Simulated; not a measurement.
## SrCd: single-point calculation

SrCd (Pmm2, 2 atoms in the cell), computed with DFT LDA, scalar-relativistic, plane waves, PAW, no spin polarisation.

The structure derives from an entry of the Crystallography Open Database. Figures and captions count atoms from 1; the log counts them from 0 in places.

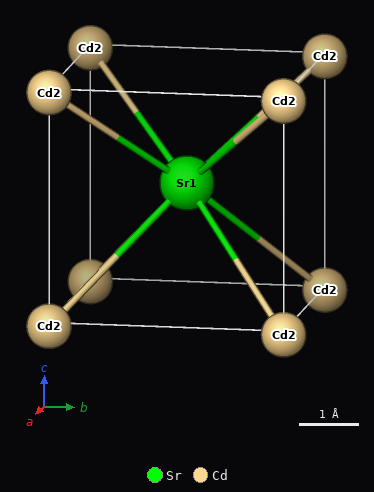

*The structure as given in the input (ball-and-stick view of the cell of the calculation, set on other vectors, seen slightly off an axis; atoms are numbered from 1 in the order of the input).*

Input
```yaml
crystal:
  lattice:
    - [4.0591701796, 0.0, 0.0]
    - [0.0, 4.0591701796, 0.0]
    - [0.0, 0.0, 3.9030482496]
  atoms:
    - { symbol: Sr, position: [0.4800156198, 0.5, 0.5] }
    - { symbol: Cd, position: [0.0155766309, 0.0, 0.0] }
basis:
  ecutwfc: 420
kpoints:
  mp_grid: { grid: [12, 12, 12] }
hamiltonian:
  xc: lda
scf:
  occupations: { method: gaussian, width: 0.15 }
output:
  forces: true
  stress: true
  eigenvalues: true
  write_density: true
  write_potential: true
  elf: true
  volumetric_format: npy
```

Launch command:
```bash
dft run input.yaml --threads 1 --pin off --max-ram 2048MiB --backend cpu --events-out ev --progress --plain --runs-dir out
```

What the program printed
```
Engine: dft, x86_64-unknown-linux-gnu
Pseudopotentials: kind: paw
Pseudopotential: Sr, paw, valence charge 10, recommended cutoff 420 eV (normal), Sr.paw
Pseudopotential: Cd, paw, valence charge 20, recommended cutoff 420 eV (normal), Cd.paw
Functional definition: SPW92
  exchange = slater_x
  correlation = pw_c
Crystal: 2 atoms, lattice volume = 64.310 Å³
Basis set: ecut = 420 eV, 1261 PW (Γ)
Bands: 19, of which v1, the nominal top of the filled ones, is band 15 counted from 1 (14 counted from 0)
Symmetry: 4 space group operations
Space group: Pmm2 (ITA 25), of the structure as read, at distance tolerance 4.0e-5 Å
k-points: 343 of 1728 (time reversal used)
Non-local potential: Sr, projectors of the file, l = 0: 3, l = 1: 2, l = 2: 2
Non-local potential: Cd, projectors of the file, l = 0: 3, l = 1: 2, l = 2: 2, l = 3: 1
PAW form: soft (Blöchl's): semilocal exchange-correlation on the pseudo side does not see the compensation charge
PAW frozen core: Sr, regenerated for the run's functional, and the local potential with it (the file was generated under x = pbe(κ = 0.804, μ = 0.2195149727645171), c = pbe(β = 0.06672455060314922))
PAW frozen core: Cd, regenerated for the run's functional, and the local potential with it (the file was generated under x = pbe(κ = 0.804, μ = 0.2195149727645171), c = pbe(β = 0.06672455060314922))
PAW one-centre angular grid: Sr, 110 points (default); XC on 64 Gauss nodes
PAW one-centre angular grid: Cd, 590 points (default); XC on 64 Gauss nodes
Initial density: superposition of atomic densities (neutral atoms: chi_scale 0, normalization atom), corrected by the library's trained network
Initial wavefunctions: pseudopotential atomic-orbital guess
Functional: x = slater, c = lda
SCF iter   1: F=—  HF=-11562.839776 eV  |F-HF|=—  |Δ(HF+E_count)|=         —  Δρ=5.77e-3  dr2=1.24e-2  ethr=1.77e-3  ⟨swp⟩=5.8  Hψ=33990  notcnv=0
preconditioner: auto → Kerker (q_TF=auto, 2.403 Å⁻¹)  [metal: Δε(μ)=0.009 eV  Ē_g=12.410 eV  σ=0.150 eV  W_gap=0.03  n_scr=18 (ndim 8)  ℏωp=20.7 eV  f_vac=0.000  D(μ)=1.56/eV (n_scr^D=6)]
SCF iter   2: F=—  HF=-11562.838077 eV  |F-HF|=—  |Δ(HF+E_count)|=   1.70e-3  Δρ=2.30e-3  dr2=1.65e-3  ethr=4.12e-5  ⟨swp⟩=2.0  Hψ=11414  notcnv=0
SCF iter   3: F=—  HF=-11562.837791 eV  |F-HF|=—  |Δ(HF+E_count)|=   2.86e-4  Δρ=7.65e-4  dr2=2.86e-4  ethr=5.50e-6  ⟨swp⟩=2.2  Hψ=9966  notcnv=0
SCF iter   4: F=—  HF=-11562.837740 eV  |F-HF|=—  |Δ(HF+E_count)|=   5.11e-5  Δρ=1.20e-4  dr2=2.42e-5  ethr=9.53e-7  ⟨swp⟩=2.0  Hψ=7220  notcnv=0
SCF iter   5: F=—  HF=-11562.837724 eV  |F-HF|=—  |Δ(HF+E_count)|=   1.62e-5  Δρ=3.50e-5  dr2=1.01e-6  ethr=8.08e-8  ⟨swp⟩=2.5  Hψ=8463  notcnv=0
SCF iter   6: F=-11562.837724 eV  HF=-11562.837724 eV  |F-HF|=4.71e-9  |Δ(HF+E_count)|=   1.11e-7  Δρ=7.87e-6  dr2=4.69e-8  ethr=3.33e-10  ⟨swp⟩=12.2  Hψ=52783  notcnv=0
SCF 1 converged in 6 iterations: F = -11562.837724 eV  dr2 = 4.69e-8
  greatest PAW one-centre occupation: 1.000 electrons in one spin orbital (limit 2), on the Cd atom at site 1 (counted from 0), in its partial waves of l = 0
SCF converged after 6 iterations
Free energy (F): -11562.837724 eV
Harris-Foulkes:  -11562.837724 eV  (|F-HF|=4.71e-9)
Internal energy: -11562.820223 eV  (E = F + TS)
E sigma→0 (E₀):  -11562.828973 eV
Entropy (-TS):   -0.017501 eV (-8.750 meV/atom)
Fermi energy:    8.885194 eV
--- Per-component energies (eV) ---
  E_band       = -591.358460
  E_kinetic    = 749.589608
  E_local      = -4470.230661  (includes V_loc(G=0)·N_el)
  E_nonlocal   = 244.967769
  E_hartree    = 1924.522101
  E_xc         = -346.500372
  E_vxc        = -382.409343  (∫ρ·V_xc dr)
  E_paw        = -6542.789248  (= ΣΔE_a)
  E_vpaw       = -582.324752  (= ΣTr[D̂ρ^β])
  E_aug_tail   = 0.000009  (compensation charges beyond the density's cutoff)
  E_ewald      = -3123.440134
  E_core_change = 1.060704  (= ΣΔE_core)
  E_smearing   = -0.017501  (= −TS)
  E_closure    = -0.000000  (closes the sum)
  Σ components = -11562.837724   (vs F -11562.837724, Δ=0.00e0)
--- Forces (eV/Å), atoms counted from 1 ---
  atom   1  Sr     0.24006775     0.00000000     0.00000000
  atom   2  Cd    -0.24013253     0.00000000     0.00000000
  max |Σ_I F_I| component: 6.48e-5 eV/Å
--- Stress (GPa, compression-positive) ---
       -2.283760       0.000000       0.000000
        0.000000      -2.179743       0.000000
        0.000000       0.000000      -1.593478
  P = ⅓ Tr σ = -2.0190 GPa (-20.190 kbar)
--- Band table (eV; the first three rows and the last of 343) ---
  k-point 0: bands = ["-93.5552", "-54.6770", "-54.6755", "-54.6741", "-26.7839", "-8.7546", "-8.7546", "-8.7275", "0.2587", "0.2759", "0.4061", "0.4225", "0.4275", "3.0392", "10.1511", "10.2102", "12.5997", "12.7037", "13.2602"]
  k-point 1: bands = ["-93.5552", "-54.6770", "-54.6755", "-54.6742", "-26.7828", "-8.7530", "-8.7530", "-8.7476", "0.2719", "0.2783", "0.4068", "0.4195", "0.4242", "3.1250", "10.1319", "10.1948", "12.3885", "12.4786", "12.9162"]
  k-point 2: bands = ["-93.5552", "-54.6770", "-54.6755", "-54.6743", "-26.7797", "-8.8023", "-8.7486", "-8.7484", "0.2829", "0.3101", "0.4078", "0.4124", "0.4152", "3.3782", "9.7781", "10.2663", "11.9688", "12.0442", "12.5940"]
  k-point 342: bands = ["-93.5552", "-54.6772", "-54.6758", "-54.6748", "-26.7476", "-8.9596", "-8.8962", "-8.8955", "0.3346", "0.3378", "0.3446", "0.5385", "0.5642", "7.7895", "8.0992", "8.1322", "8.2921", "13.4701", "13.4940"]
```

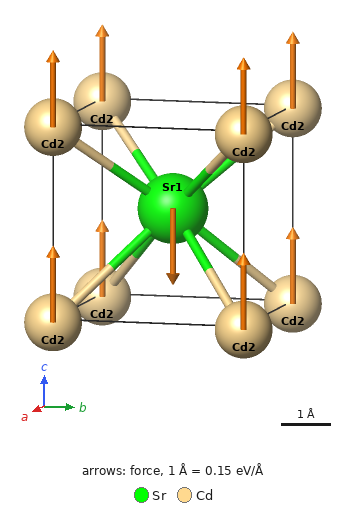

*Forces on the atoms as orange arrows (ball-and-stick view of the cell of the calculation, set on other vectors, seen slightly off an axis; atoms are numbered from 1 in the order of the input).*

The largest act on Cd2 (0.24 eV/Å); Sr1 (0.24 eV/Å). The geometry is not a stationary point of this energy.

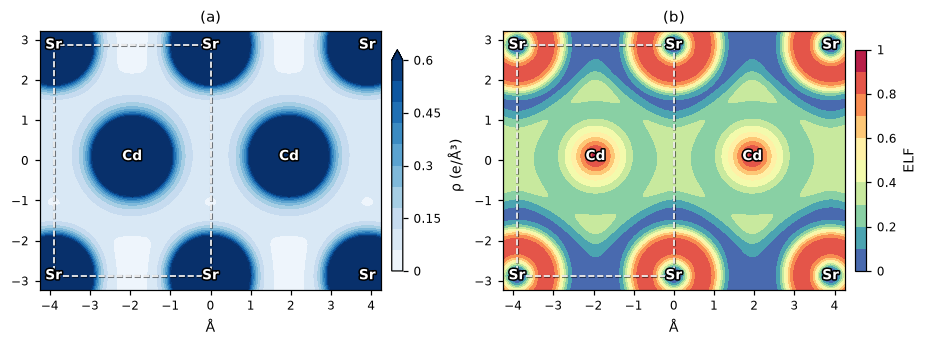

*(a) valence electron density; (b) electron localisation function on the (011) plane of the conventional cell.*

The section cuts through Sr and Cd sites. Sr–Cd (3.39 Å): ρ is about 0.1 e/Å³ halfway; the ELF is about 0.15 at the midpoint; no shared electron pair. Sr–Cd (3.56 Å): the density is about 0.08 e/Å³ at the midpoint; the ELF is about 0.20 at the midpoint; no shared electron pair. Away from the nuclei the density in this plane falls to 0.04 e/Å³ at its lowest. The strong features right at Sr and Cd lie inside the PAW spheres (semicore, d or f shells) and say nothing about bonding. Core electrons are frozen (PAW), so the fields are smoothed inside the atomic spheres.

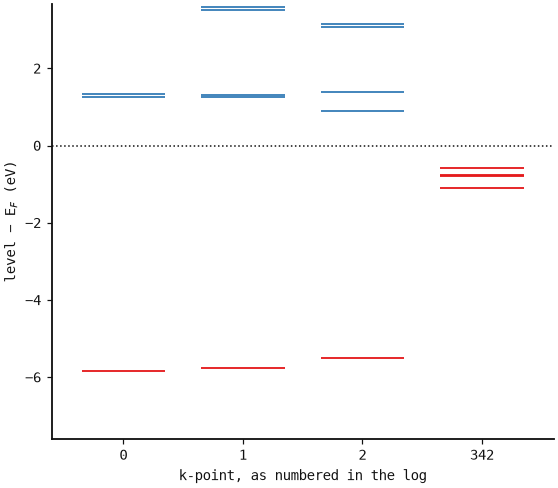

*Kohn–Sham levels near the Fermi level (dotted) at the few k-points that the log prints; levels within 0.02 eV of each other stand side by side.*

The system is metallic on the full mesh.

Summary

```tsv
quantity	value
outcome	converged
space group (tolerance 0.01 Å)	Pmm2 (25)
electrons treated	30
free energy	−11562.8377 eV
Fermi energy	8.885 eV
gap on the k-point mesh	none (metallic)
pressure	−2.02 GPa
largest force (length of the vector)	0.240 eV/Å
hardware	1 thread of AMD EPYC (Zen 5), 32 GiB of memory available, shared host
wall time	14 s
peak memory	0.66 GiB
```
